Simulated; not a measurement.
# Charge states of H_i in AgCl

An H interstitial, placed behind a Cl atom, on its antibonding side (H_i) in AgCl (Fm3̄m), in a supercell of 54 atoms. The total energies were computed with r²SCAN. Formation energies are given with chemical potentials of the pure elements. Each straight piece belongs to one charge state, whose charge is the slope; dots mark the transition levels.

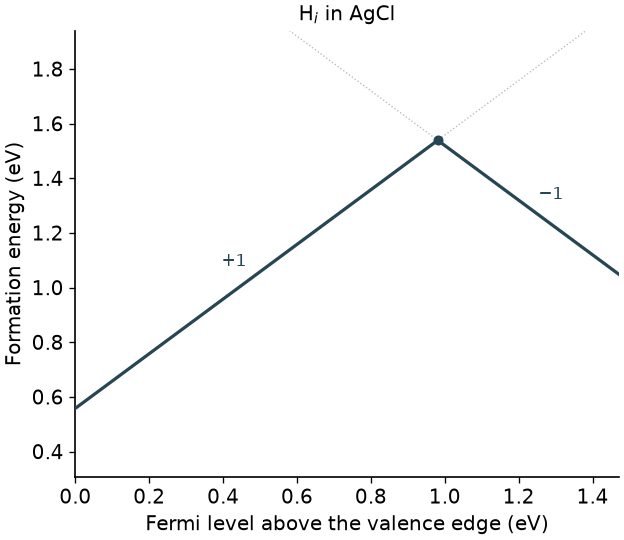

## Exercises

1. Which charge state is the lowest with the Fermi level 0.6 eV above the valence edge, and what does the defect cost there?
2. Where is the level ε(+1/−1)?

## Answers

1. +1, at 1.16 eV.
2. 0.98 eV above the valence edge, which is 0.49 eV below the conduction edge.

Charge states from +1 to −1 were run. Only this site was run; in some charge states another one may be lower. Charged states carry corrections for the periodic images and the potential's zero, of up to 0.16 eV. The gap is 1.47 eV in r²SCAN, as a rule still less than the measured one. H is taken from the pure element. If one of its compounds is more stable under these conditions, the defect costs more, by the same amount in every charge state.

Wall times in the study that this comes from, which may hold more runs than are used here, all on 4 threads of Intel Xeon Platinum 8259CL at 2.50GHz (Skylake/Cascade Lake), shared host:

| run | level | formula | atoms | charge | k-mesh | cutoff | runs | wall time |
| --- | --- | --- | --- | --- | --- | --- | --- | --- |
| relaxation of atoms | r2SCAN | Ag27HCl27 | 55 | -1 | 1×1×1 | 500 eV | 1 | 18 min |
| relaxation of atoms | r2SCAN, spin-polarised | Ag27HCl27 | 55 | 0 | 1×1×1 | 500 eV | 1 | 26 min |
| relaxation of atoms | r2SCAN | Ag27HCl27 | 55 | +1 | 1×1×1 | 500 eV | 1 | 3.9 min |
| SCF and bands | r2SCAN | AgCl | 2 | 0 | 3×3×3 | 500 eV | 1 | 2.7 s |
| SCF, from a saved state | r2SCAN | Ag27HCl27 | 55 | -1 | 2×2×2 | 500 eV | 1 | 3.6 min |
| SCF, from a saved state | r2SCAN, spin-polarised | Ag27HCl27 | 55 | 0 | 2×2×2 | 500 eV | 2 | 9.8 to 11 min each |
| SCF and fields at the nuclei, from a saved state | r2SCAN, spin-polarised | Ag27HCl27 | 55 | 0 | 2×2×2 | 500 eV | 1 | 10 min |
| SCF, from a saved state | r2SCAN | Ag27HCl27 | 55 | +1 | 2×2×2 | 500 eV | 1 | 3.4 min |
| SCF and bands | r2SCAN | AgCl | 2 | 0 | 6×6×6 | 500 eV | 1 | 3.2 s |
| place-levels (post-processing) | r2SCAN | Ag27HCl27 | 55 | 0 | – | – | 1 | 0.49 s |

Each time is that of one step. Some steps read the files of earlier runs, which need not all be listed here.
